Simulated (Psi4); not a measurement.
# A workflow on C2H4 (ethylene), part 2 of 2

Psi4 1.11. The steps go on from the part before.

### Step 4. The doublet cation: a geometry optimisation at UM06-2X/6-31G (density fitting) (run 3)

Contents of c2h4.in:

```
memory 1600 MB

molecule mol {
  1 2
  C     -0.087990    -0.644089    -0.143747
  C      0.088034     0.644088     0.143738
  H      0.030734    -1.419353     0.605811
  H     -0.358086    -0.976494    -1.140504
  H     -0.030721     1.419354    -0.605814
  H      0.358099     0.976494     1.140503
  symmetry c1
}

set globals {
  reference uks
}

energy_value, wavefunction = opt("m06-2x/6-31G", return_wfn=True)
print_variables()
```

Launch:

```bash
$ psi4 -n 1 c2h4.in c2h4.out
```

c2h4.out:

```text
Psi4 1.11 release

gradient() will perform analytic gradient computation.

   => Loading Basis Set <=

    Name: 6-31G
    Role: ORBITAL
    Keyword: BASIS

         ---------------------------------------------------------
                                   SCF
                              UKS Reference
                        1 Threads,   1525 MiB Core
         ---------------------------------------------------------

  ==> Geometry <==

    Molecular point group: c1
    Full point group: C1

    Geometry (in Angstrom), charge = 1, multiplicity = 2:

       Center              X                  Y                   Z               Mass
    ------------   -----------------  -----------------  -----------------  -----------------
         C           -0.088009770879    -0.644088607861    -0.143743003350    12.000000000000
         C            0.088014229121     0.644088392139     0.143741996650    12.000000000000
         H            0.030714229121    -1.419352607861     0.605814996650     1.007825032230
         H           -0.358105770879    -0.976493607861    -1.140500003350     1.007825032230
         H           -0.030740770879     1.419354392139    -0.605810003350     1.007825032230
         H            0.358079229121     0.976494392139     1.140506996650     1.007825032230

  Running in c1 symmetry.

  Rotational constants: A =      4.92408  B =      1.00228  C =      0.83277 [cm^-1]
  Rotational constants: A = 147620.30113  B =  30047.50781  C =  24965.81783 [MHz]
  Nuclear repulsion =   33.361829038404856

  Charge       = 1
  Multiplicity = 2
  Electrons    = 15
  Nalpha       = 8
  Nbeta        = 7

  ==> Algorithm <==

  SCF Algorithm Type is DF.
  DIIS enabled.
  MOM disabled.
  Fractional occupation disabled.
  Guess Type is SAD.
  Energy threshold   = 1.00e-08
  Density threshold  = 1.00e-08
  Integral threshold = 1.00e-12

  ==> Primary Basis <==

  Basis Set: 6-31G
    Blend: 6-31G
    Number of shells: 18
    Number of basis functions: 26
    Number of Cartesian functions: 26
    Spherical Harmonics?: false
    Max angular momentum: 1

  ==> DFT Potential <==

   => LibXC <=

    Version 7.1.2

   => Composite Functional: M06-2X <=

    Deriv               =              1
    GGA                 =           TRUE
    Meta                =           TRUE

    Exchange Hybrid     =           TRUE
    MP2 Hybrid          =          FALSE

   => Exchange Functionals <=

    1.0000   XC_HYB_MGGA_X_M06_2X

   => Exact (HF) Exchange <=

    0.5400               HF

   => Correlation Functionals <=

    1.0000   XC_MGGA_C_M06_2X

   => LibXC Density Thresholds  <==

    XC_MGGA_C_M06_2X:  1.00E-12
    XC_HYB_MGGA_X_M06_2X:  1.00E-15

   => Molecular Quadrature <=

    Radial Scheme          =       TREUTLER
    Pruning Scheme         =           NONE
    Nuclear Scheme         =       TREUTLER

    Blocking Scheme        =         OCTREE
    BS radius alpha        =              1
    Pruning alpha          =              1
    Radial Points          =             75
    Spherical Points       =            302
    Total Points           =         129814
    Total Blocks           =           1040
    Max Points             =            255
    Max Functions          =             26
    Weights Tolerance      =       1.00E-15

   => Loading Basis Set <=

    Name: (6-31G AUX)
    Role: JKFIT
    Keyword: DF_BASIS_SCF

  ==> Integral Setup <==

  DFHelper Memory: AOs need 0.002 GiB; user supplied 0.880 GiB.
  SCF_SUBTYPE=INCORE selected. In-core MEM_DF algorithm will be used.
  Using in-core AOs.

  ==> MemDFJK: Density-Fitted J/K Matrices <==

    J tasked:                   Yes
    K tasked:                   Yes
    wK tasked:                   No
    Memory [MiB]:               901
    Algorithm:                 Core
    Schwarz Cutoff:           1E-12
    Mask sparsity (%):       0.0000
    Fitting Condition:        1E-10

   => Auxiliary Basis Set <=

  Basis Set: (6-31G AUX)
    Blend: CC-PVDZ-JKFIT
    Number of shells: 84
    Number of basis functions: 262
    Number of Cartesian functions: 262
    Spherical Harmonics?: false
    Max angular momentum: 3

  Cached 100.0% of DFT collocation blocks in 0.237 [GiB].

  Minimum eigenvalue in the overlap matrix is 9.5340620178E-03.
  Reciprocal condition number of the overlap matrix is 2.1794985820E-03.
    Using symmetric orthogonalization.

  ==> Pre-Iterations <==

  SCF Guess: Superposition of Atomic Densities via on-the-fly atomic UHF (no occupation information).

   -------------------------
    Irrep   Nso     Nmo
   -------------------------
     A         26      26
   -------------------------
    Total      26      26
   -------------------------

  ==> Iterations <==

                           Total Energy        Delta E     RMS |[F,P]|

   @DF-UKS iter SAD:   -77.97698443010479   -7.79770e+01   0.00000e+00
   @DF-UKS iter   1:   -78.12731194308223   -1.50328e-01   5.19617e-03 ADIIS/DIIS
   @DF-UKS iter   2:   -78.13567005798372   -8.35811e-03   2.44402e-03 ADIIS/DIIS
   @DF-UKS iter   3:   -78.13800175178990   -2.33169e-03   3.78696e-04 ADIIS/DIIS
   @DF-UKS iter   4:   -78.13807343743999   -7.16857e-05   6.13708e-05 DIIS
   @DF-UKS iter   5:   -78.13807729901674   -3.86158e-06   8.01820e-06 DIIS
   @DF-UKS iter   6:   -78.13807736224604   -6.32293e-08   6.72332e-07 DIIS
   @DF-UKS iter   7:   -78.13807736260058   -3.54547e-10   3.44850e-08 DIIS
   @DF-UKS iter   8:   -78.13807736260146   -8.81073e-13   3.75218e-09 DIIS
  Energy and wave function converged.

  ==> Post-Iterations <==

[... 7 lines left out ...]
   @S^2 Observed:                7.518265359E-01
[... 37 lines left out ...]
    Final Occupation by Irrep:
[... 11 lines left out ...]
    One-Electron Energy =                -164.8937931260730352
[... 2 lines left out ...]
    Empirical Dispersion Energy =           0.0000000000000000
[... 25 lines left out ...]
 Dipole X            :          0.0000372           -0.0000498           -0.0000126
[... 76 lines left out ...]
    Weights Tolerance      =       1.00E-15
[... 56 lines left out ...]
	   Step    Total Energy     Delta E     Max Force     RMS Force      Max Disp      RMS Disp   ~
[... 125 lines left out ...]
                           Total Energy        Delta E     RMS |[F,P]|
[... 3 lines left out ...]
   @DF-UKS iter   2:   -78.14576947992919   -2.02632e-04   4.06592e-04 ADIIS/DIIS
[... 2 lines left out ...]
   @DF-UKS iter   5:   -78.14583203549476   -4.50333e-09   2.50684e-07 DIIS
[... 2 lines left out ...]
  Energy and wave function converged.
[... 10 lines left out ...]
   @S^2 Observed:                7.518092223E-01
[... 3 lines left out ...]
    Final Occupation by Irrep:
[... 11 lines left out ...]
    One-Electron Energy =                -162.6654181069067704
[... 2 lines left out ...]
    Empirical Dispersion Energy =           0.0000000000000000
[... 25 lines left out ...]
 Dipole X            :         -0.0000052            0.0000071            0.0000019
[... 45 lines left out ...]
    Weights Tolerance      =       1.00E-15
[... 56 lines left out ...]
	   Step    Total Energy     Delta E     Max Force     RMS Force      Max Disp      RMS Disp
[... 94 lines left out ...]
                           Total Energy        Delta E     RMS |[F,P]|
[... 3 lines left out ...]
   @DF-UKS iter   2:   -78.14602299820510   -4.31794e-07   1.75573e-05 DIIS
[... 2 lines left out ...]
   @DF-UKS iter   5:   -78.14602312076805   -6.63647e-12   1.49031e-08 DIIS
[... 10 lines left out ...]
   @Spin Contamination Metric:   1.804475271E-03
[... 2 lines left out ...]
   @S   Expected:                5.000000000E-01
[... 9 lines left out ...]
  @DF-UKS Final Energy:   -78.14602312076833
[... 5 lines left out ...]
    Two-Electron Energy =                  58.0925481246134865
[... 2 lines left out ...]
    VV10 Nonlocal Energy =                  0.0000000000000000
[... 25 lines left out ...]
 Dipole Y            :         -0.0000012            0.0000016            0.0000004
[... 94 lines left out ...]
	                                 ==> Convergence Check <==
[... 8 lines left out ...]
	  Convergence Criteria     1.00e-06 *    3.00e-04 *             o    1.20e-03 *             o
[... 94 lines left out ...]
   @DF-UKS iter   0:   -78.14641685225922   -7.81464e+01   9.09513e-05
[... 2 lines left out ...]
   @DF-UKS iter   3:   -78.14603808377078   -3.17071e-08   8.90461e-07 DIIS
[... 2 lines left out ...]
   @DF-UKS iter   6:   -78.14603808413040   -2.27374e-13   3.48128e-09 DIIS
[... 10 lines left out ...]
   @S^2 Expected:                7.500000000E-01
[... 2 lines left out ...]
   @S   Observed:                5.000000000E-01
[... 46 lines left out ...]
    Nuclear Repulsion Energy =             32.2102273872948146
[... 2 lines left out ...]
    DFT Exchange-Correlation Energy =      -5.7277358888808321
[... 2 lines left out ...]
    Total Energy =                        -78.1460380841303959
[... 25 lines left out ...]
 Dipole Z            :          0.0000055           -0.0000076           -0.0000020
[... 26 lines left out ...]
  Nuclear repulsion =   32.210227387294815

   => Molecular Quadrature <=

    Radial Scheme          =       TREUTLER
    Pruning Scheme         =           NONE
    Nuclear Scheme         =       TREUTLER

    Blocking Scheme        =         OCTREE
    BS radius alpha        =              1
    Pruning alpha          =              1
    Radial Points          =             75
    Spherical Points       =            302
    Total Points           =         129884
    Total Blocks           =           1032
    Max Points             =            256
    Max Functions          =             26
    Weights Tolerance      =       1.00E-15

  -Total Gradient:
     Atom            X                  Y                   Z
    ------   -----------------  -----------------  -----------------
       1        0.000017156354     0.000116023587     0.000025601875
       2       -0.000019545069    -0.000115832869    -0.000025021180
       3       -0.000002710858     0.000003469470    -0.000011889639
       4        0.000002636020    -0.000002620218     0.000012122266
       5        0.000003928875    -0.000003565792     0.000011589954
       6       -0.000001415358     0.000002521730    -0.000012415440

	total time  =          1 seconds =       0.02 minutes

    			-----------------------------------------

    			 OPTKING 3.0: for geometry optimizations

    			        with contributions from

    			-----------------------------------------

	                            ===> Fragment 1 <==

	 Z (Atomic Numbers)          Masses                          Geom
	       6.000000            12.000000         -0.17752657 -1.29929244 -0.28996966
	       6.000000            12.000000          0.17752131  1.29929287  0.28997094
	       1.000000             1.007825          0.05465905 -2.74389354  1.15163198
	       1.000000             1.007825         -0.68877986 -1.89712829 -2.18739163
	       1.000000             1.007825         -0.05462763  2.74389096 -1.15163963
	       1.000000             1.007825          0.68881105  1.89712574  2.18738404

	 - Coordinate -           - BOHR/RAD -       - ANG/DEG -
	 R(1,2)           =         2.686082           1.421413
	 R(1,3)           =         2.054020           1.086941
	 R(1,4)           =         2.054020           1.086941
[... 11 lines of this table left out ...]
	 D(4,1,2,6)       =         3.141614         180.001224

	        --- Internal Coordinate Step in ANG or DEG, aJ/ANG or AJ/DEG ---
	-------------------------------------------------------------------------------
	           Coordinate      Previous         Force          Change          New
	           ----------      --------        ------          ------        ------
	               R(1,2)       1.42141        0.00100        0.00011       1.42152
	               R(1,3)       1.08694        0.00009        0.00001       1.08696
	               R(1,4)       1.08694        0.00009        0.00001       1.08696
[... 11 lines of this table left out ...]
	           D(4,1,2,6)     180.00122       -0.00000       -0.00231     179.99892
	-------------------------------------------------------------------------------

	                                 ==> Convergence Check <==

	Measures of convergence in internal coordinates in au.

	Criteria marked as inactive (o), active & met (*), and active & unmet ( ).

	----------------------------------------------------------------------------------------------
	   Step    Total Energy     Delta E     Max Force     RMS Force      Max Disp      RMS Disp
	----------------------------------------------------------------------------------------------
	  Convergence Criteria     1.00e-06 *    3.00e-04 *             o    1.20e-03 *             o
	----------------------------------------------------------------------------------------------
	     4     -78.14603808   -1.50e-05      1.21e-04 *    3.20e-05 o    2.09e-04 *    7.85e-05 o  ~
	----------------------------------------------------------------------------------------------

Next Geometry in Ang
	Fragment 1 (Ang)

	    C  -0.0939484050  -0.6876096636  -0.1534577556
	    C   0.0939698466   0.6876079017   0.1534525347
	    H   0.0289290412  -1.4520262710   0.6094576508
	    H  -0.3645004687  -1.0039162424  -1.1575609689
	    H  -0.0289245163   1.4520259020  -0.6094587493
	    H   0.3645048545   1.0039158857   1.1575598994

    Final optimized geometry and variables:
    Molecular point group: c1
    Full point group: C1

    Geometry (in Angstrom), charge = 1, multiplicity = 2:

    C           -0.093943012805    -0.687555946958    -0.153445335215
    C            0.093940229938     0.687556175039     0.153446012676
    H            0.028924323912    -1.452005928637     0.609417396924
    H           -0.364486603227    -1.003917059053    -1.157517800832
    H           -0.028907696250     1.452004566956    -0.609421446896
    H            0.364503110683     1.003915705006     1.157513784398

  Variable Map:
  ----------------------------------------------------------------------------
  "CURRENT ENERGY"              =>     -78.146038084130
  "CURRENT REFERENCE ENERGY"    =>     -78.146038084130
  "DD SOLVATION ENERGY"         =>       0.000000000000
  "DFT FUNCTIONAL TOTAL ENERGY" =>     -78.146038084130
  "DFT TOTAL ENERGY"            =>     -78.146038084130
  "DFT VV10 ENERGY"             =>       0.000000000000
  "DFT XC ENERGY"               =>      -5.727735888881
  "GRID ELECTRONS ALPHA"        =>       7.999998600498
  "GRID ELECTRONS BETA"         =>       7.000001764352
  "GRID ELECTRONS TOTAL"        =>      15.000000364850
  "NUCLEAR REPULSION ENERGY"    =>      32.210227387295
  "ONE-ELECTRON ENERGY"         =>    -162.726213859062
  "OPTIMIZATION ITERATIONS"     =>       4.000000000000
  "PCM POLARIZATION ENERGY"     =>       0.000000000000
  "PE ENERGY"                   =>       0.000000000000
  "SCF ITERATION ENERGY"        =>     -78.146038084130
  "SCF ITERATIONS"              =>       6.000000000000
  "SCF TOTAL ENERGY"            =>     -78.146038084130
  "TWO-ELECTRON ENERGY"         =>      58.097684276518
  "XC GRID RADIAL POINTS"       =>      75.000000000000
  "XC GRID SPHERICAL POINTS"    =>     302.000000000000
  "XC GRID TOTAL POINTS"        =>  129884.000000000000

  Array Variable Map:
  ----------------------------------------------------------------------------
  "CURRENT DIPOLE"              =>       0.000008345683 ... -0.000002030991 1 by 3
  "CURRENT GRADIENT"            =>       0.000017156354 ... -0.000012415440 6 by 3
  "DFT TOTAL GRADIENT"          =>       0.000017156354 ... -0.000012415440 6 by 3
  "SCF DIPOLE"                  =>       0.000008345683 ... -0.000002030991 1 by 3
  "SCF TOTAL ENERGIES"          =>     -78.146416852259 ... -78.146038084130 1 by 7
  "SCF TOTAL GRADIENT"          =>       0.000017156354 ... -0.000012415440 6 by 3

    Psi4 run time: 0:00:18.49

[set-up sections that repeat, and orbital energies of the middle runs, are left out above]
```

Standard output:

```text
Optimizer: Optimization complete!
```

Wall time 20 s (1 thread of Intel Xeon at 2.60GHz (Ice Lake), shared host); peak memory 0.48 GiB.

The path in brief:

| step | energy from the first frame kept (eV) | largest force (eV/Å) |
| --- | --- | --- |
| 0 | 0.0000 | 5.1306 |
| 1 | -0.2110 | 0.1975 |
| 2 | -0.2162 | 0.0816 |
| 3 | -0.2166 | 0.0062 |

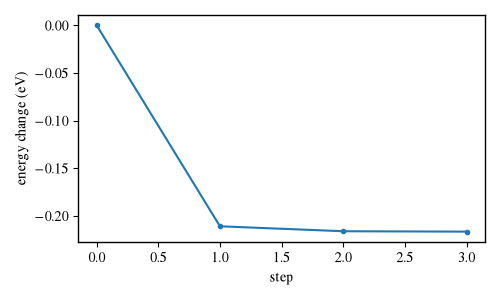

Energy along the run.

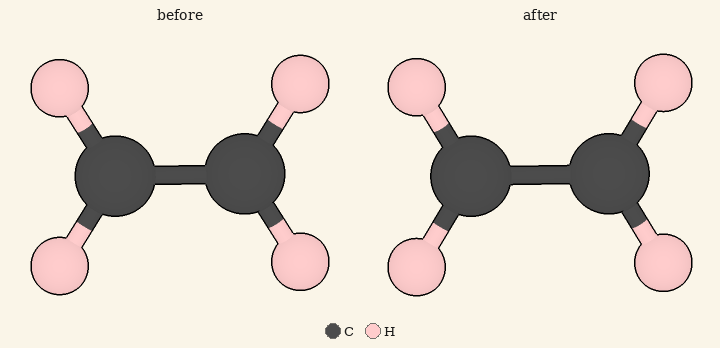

Before and after, at one scale.

After the run. Bond lengths: C1–C2 1.421 Å, C1–H3 1.087 Å, C1–H4 1.087 Å, C2–H5 1.087 Å, C2–H6 1.087 Å. Angles: C1–C2–H5 120.9°, C1–C2–H6 120.9°, C2–C1–H3 120.9°, C2–C1–H4 120.9°, H5–C2–H6 118.1°, H3–C1–H4 118.1°.

### Step 5. A single-point energy at M06-2X/6-31G (density fitting) (run 4)

Contents of job.in:

```
memory 1600 mb

molecule molecule1 {
  0 1
  C     -0.17748875    -1.29929254    -0.28997658
  C      0.17755867     1.29929254     0.28996336
  H      0.05469623    -2.74389367     1.15162367
  H     -0.68874281    -1.89712818    -2.18739956
  H     -0.05459041     2.74388989    -1.15164634
  H      0.68884864     1.89712440     2.18737689
  units bohr
}

set globals {
  basis 6-31G
}

e, wfn = energy('m06-2x', return_wfn=True)
```

Launch:

```bash
$ psi4 -n 1 job.in job.out
```

job.out (excerpt; [...] marks lines left out):

```text
[...]
  Running in c1 symmetry.
[...]
  Nuclear repulsion =   32.210231839989198
[...]
  Multiplicity = 1
[...]
  Nalpha       = 8
  Nbeta        = 8
[...]
    Number of basis functions: 26
[...]
   @DF-RKS iter   1:   -78.43502630300571   -5.77872e-01   1.40980e-02 DIIS/ADIIS
[...]
   @DF-RKS iter   5:   -78.51406827504489   -2.11651e-07   9.64112e-07 DIIS
[...]
    Orbital Energies [Eh]
    ---------------------
    Doubly Occupied:
       1A    -10.553269     2A    -10.552658     3A     -0.832529
       4A     -0.663533     5A     -0.530442     6A     -0.466654
       7A     -0.425140     8A     -0.309553
[...]
  @DF-RKS Final Energy:   -78.51406827504489
   => Energetics <=
    Nuclear Repulsion Energy =             32.2102318399891985
    One-Electron Energy =                -167.9419604813598426
    Two-Electron Energy =                  63.1059683020961231
    DFT Exchange-Correlation Energy =      -5.8883079357703689
    Empirical Dispersion Energy =           0.0000000000000000
    VV10 Nonlocal Energy =                  0.0000000000000000
    Total Energy =                        -78.5140682750448775
[...]
 Multipole Moments:
 ------------------------------------------------------------------------------------
     Multipole            Electronic (a.u.)      Nuclear  (a.u.)        Total (a.u.)
 ------------------------------------------------------------------------------------
 L = 1.  Multiply by 2.5417464519 to convert [e a0] to [Debye]
 Dipole X            :         -0.0000183            0.0000305            0.0000122
 Dipole Y            :          0.0000031           -0.0000032           -0.0000001
 Dipole Z            :          0.0000053           -0.0000080           -0.0000027
 Magnitude           :                                                    0.0000125
[...]
```

Run time: 3.9 s. Hardware: 1 thread of Intel Xeon at 2.60GHz (Ice Lake), shared host; peak memory 0.45 GiB.

### Step 6. What came out

What follows sums up all 2 parts.

| quantity | value |
| --- | --- |
| run 1, M06-2X/6-31G: total energy at the end | -78.52229 Eh |
| run 1, M06-2X/6-31G: dipole moment | 0.00 D |
| run 1, M06-2X/6-31G: HOMO energy | -8.86 eV |
| run 1, M06-2X/6-31G: LUMO energy | 1.70 eV |
| run 1, M06-2X/6-31G: HOMO–LUMO gap | 10.56 eV |
| doublet cation, run 2: total energy | -78.13808 Eh |
| doublet cation, run 2: HOMO energy (highest over α and β) | -18.70 eV |
| doublet cation, run 2: LUMO energy (lowest over α and β) | -11.89 eV |
| doublet cation, run 2: ⟨S²⟩ | 0.752 |
| doublet cation, run 3: total energy at the end | -78.14604 Eh |
| doublet cation, run 3: HOMO energy (highest over α and β) | -18.05 eV |
| doublet cation, run 3: LUMO energy (lowest over α and β) | -11.44 eV |
| doublet cation, run 3: ⟨S²⟩ | 0.752 |
| run 4, M06-2X/6-31G: total energy | -78.51407 Eh |
| run 4, M06-2X/6-31G: HOMO energy | -8.42 eV |
| run 4, M06-2X/6-31G: LUMO energy | 1.18 eV |
| run 4, M06-2X/6-31G: HOMO–LUMO gap | 9.60 eV |
| adiabatic ionisation energy (to the doublet cation, no zero-point term) | 10.238 eV |

The adiabatic ionisation energy (to the doublet cation, no zero-point term) is 10.24 eV (236 kcal/mol). The measured adiabatic value is 10.51 eV (NIST CCCBDB), which includes the change in zero-point energy. The optimisation (run 1, M06-2X/6-31G) took 3 steps and changed the energy by -0.003 eV. The optimisation (doublet cation, run 3) took 4 steps and changed the energy by -0.217 eV.
